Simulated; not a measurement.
# MoTe₂: electron bands, by element

Two layers of MoTe₂; a = 3.538 Å in the plane. Calculated with the r²SCAN functional and spin–orbit coupling (a plane-wave cutoff of 500 eV and 12 × 12 × 1 k-points). The size of the dots shows how much of each state lies on each element, as shares of the weight projected on atoms.

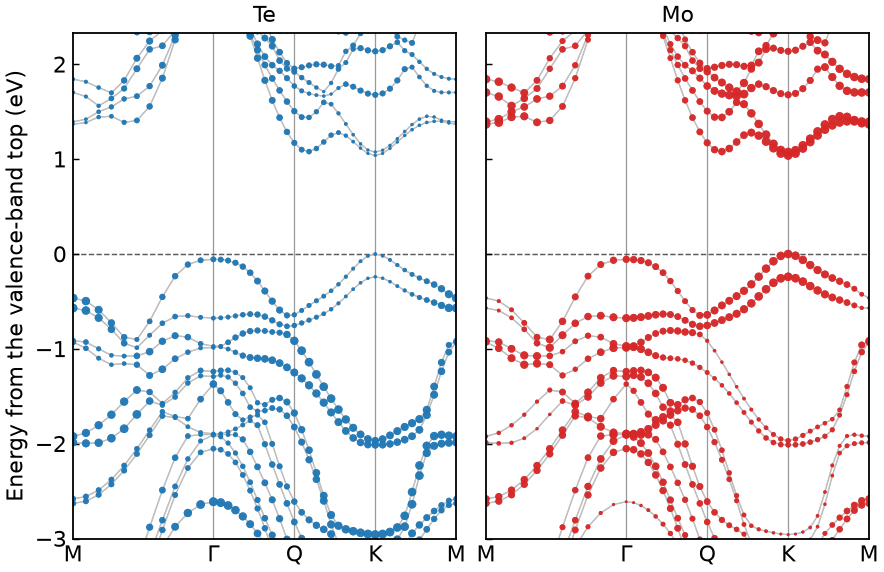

At the valence-band top, at K, 85 % of the weight lies on Mo and 15 % on Te. At the conduction-band bottom, at K, 89 % of the weight lies on Mo and 11 % on Te. Both band edges lie at K on this path. The gap is 1.04 eV and direct on this path, to within 0.01 eV.

Run time: 12 min on 4 threads of Intel Xeon at 2.50GHz (Skylake/Cascade Lake), shared host (SCF and bands, r2SCAN+D3(BJ), spin-orbit, Te2Mo, 6 atoms, k-mesh 12×12×1, cutoff 500 eV).
